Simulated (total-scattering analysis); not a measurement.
# Structure factor of liquid Fe₅₂Co₄₈

400 atoms of liquid Fe₅₂Co₄₈ at 2210 K were simulated by classical molecular dynamics, 2NN MEAM potential (Wang, Kwon, Kim and Lee, npj Comput. Mater. 9, 60 (2023)). The density is 7.20 g/cm³. All curves are averages over 8.0 ps. How it was made: 400 atoms placed at random at 7.37 g/cm³, melted at 2440 K for 8 ps, cooled at 200 K/ps. Whether it lies above its melting point isn't tested.

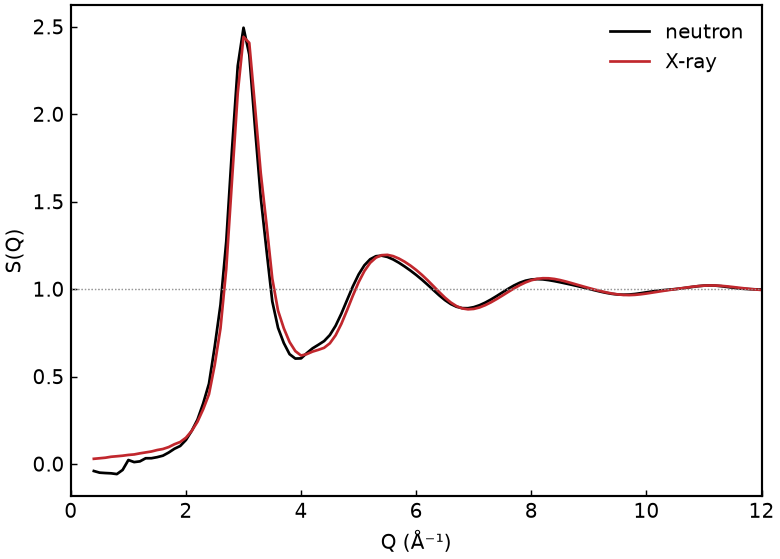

The X-ray curve is highest at Q = 3.04 Å⁻¹ (S ≈ 2.5), the neutron curve at 3.01 Å⁻¹ (S ≈ 2.5). The two differ because they weigh the pairs of atoms differently: Co–Co counts for 23 % with X-rays (at Q = 0, by the numbers of electrons) and 4 % with neutrons, Fe–Fe for 27 % and 65 %.

Run time: 3.1 min on 1 thread of Intel Xeon 6975P-C (Granite Rapids), shared host (LAMMPS, dynamics of 29927 steps in all, Fe21Co19, 400 atoms).
